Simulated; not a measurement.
# The crystal structure of GaP

GaP in the cubic space group F4̄3m, with a = 5.439 Å. Cell and atoms were relaxed with PBEsol.

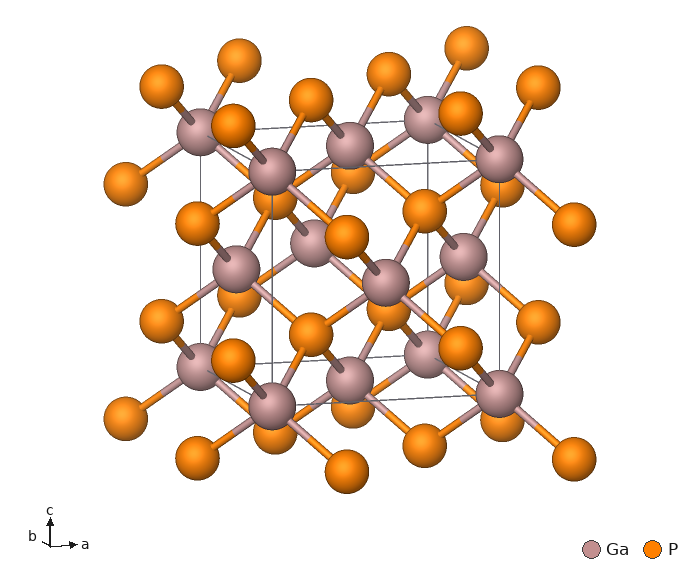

The frame is the conventional cell. Atoms beyond the cell are drawn where they complete the neighbours of those inside.

Around each Ga lie four P, at the corners of a regular tetrahedron, 2.36 Å away. The GaP₄ tetrahedra share corners with one another. Each P is bound to four Ga. Taken together, the bonds run through the whole crystal in three dimensions.

With 4 formula units in a cell of 160.9 Å³ the density is 4.16 g/cm³.

Measured cost: 1.6 s on 4 threads of Arm Neoverse V2, shared host (cell relaxation, PBEsol, GaP, 2 atoms, k-mesh 8×8×8, cutoff 420 eV).
